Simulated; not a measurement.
# How the atoms sit in YbMn₂Sb₂

YbMn₂Sb₂ in the trigonal space group P3̄m1, a = 4.338 Å and c = 7.120 Å. This is the relaxed structure, by PBEsol.

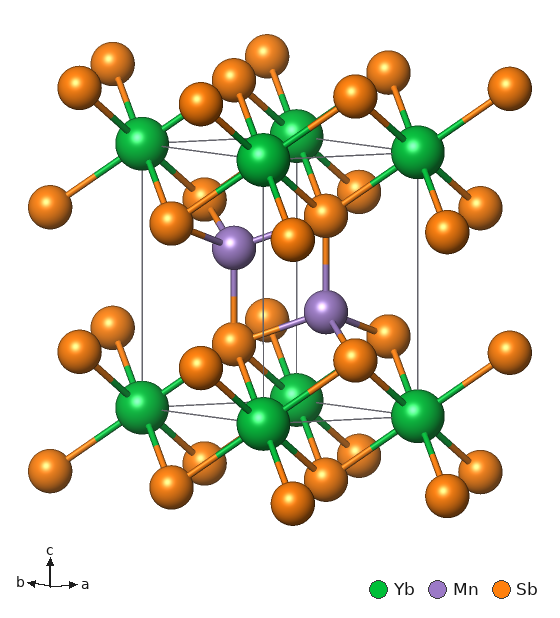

Thin lines mark the conventional cell. Atoms beyond the cell are drawn where they complete the neighbours of those inside.

## Questions

1. How many Sb atoms surround each Yb, and how are they arranged?
2. By how many Sb atoms is Mn surrounded, and in which shape?

## Answers

1. Six Sb, at the corners of a regular octahedron, 3.08 Å away.
2. Four Sb, at the corners of a tetrahedron, 2.60–2.68 Å away.

Run time: 5 s on 1 × NVIDIA GB200 with 16 threads of Arm Neoverse V2, shared host (cell relaxation, PBEsol, spin-polarised, YbMn2Sb2, 5 atoms, k-mesh 9×9×6, cutoff 420 eV).
